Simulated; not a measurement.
# How far exchange reaches in CrCl₃

CrCl₃, trigonal, space group R3̄ (No. 148), with a = 5.996 Å and c = 17.885 Å. The couplings belong to the ferromagnetic state, computed with PBEsol+U (a plane-wave cutoff of 420 eV and 6 × 6 × 6 k-points), with U = 3.5 eV on Cr d; the moments are 2.82 μB on Cr, counted near the atoms alone. They come from small turns of the moments, whose directions were held while everything else could respond. J is defined by E = −Σ J(ij) e(i)·e(j), with unit vectors along the moments and each pair counted twice, so positive values favour parallel moments.

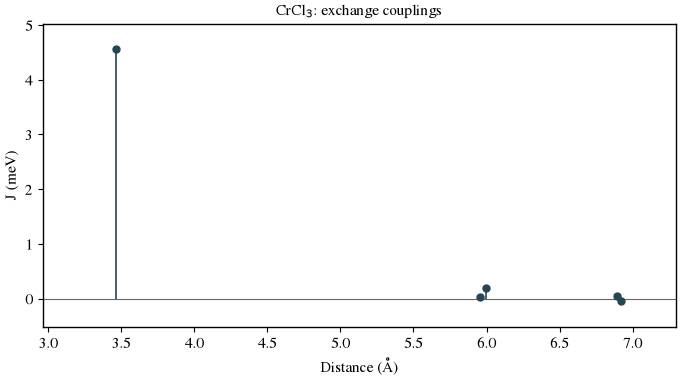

The strongest coupling, 4.56 meV, joins Cr–Cr pairs 3.46 Å apart (3 neighbours) and favours parallel moments. No pair farther apart than 3.46 Å has more than a tenth of the largest coupling. As a check, the couplings were set against total energies of other collinear orders: the costliest of the five lies 23.7 meV a magnetic atom above this state in self-consistent runs, and 27.5 meV by the couplings. The real crystal has ferromagnetic layers that alternate in direction below about 14 K (arXiv:2005.14559); the couplings found here favour parallel layers instead, against experiment. The cell is a computed one from the Materials Project, not a measured one.

Measured cost of the runs behind these results (PBEsol+U, spin-polarised, CrCl3, cutoff 420 eV), all on 8 threads of Arm Neoverse N1, shared host:

| run | atoms | k-mesh | runs | wall time |
| --- | --- | --- | --- | --- |
| SCF | 8 | 6×6×6 | 1 | 23 s |
| SCF | 16 | 6×3×6 | 1 | 55 s |
| SCF | 16 | 3×6×6 | 1 | 25 s |
| SCF | 16 | 6×6×3 | 2 | 46 to 48 s each |
| SCF, exchange couplings and bands, from a saved state | 8 | 6×6×6 | 1 | 5.6 min |

Each time is that of one step. Some steps read the files of earlier runs, which need not all be listed here.
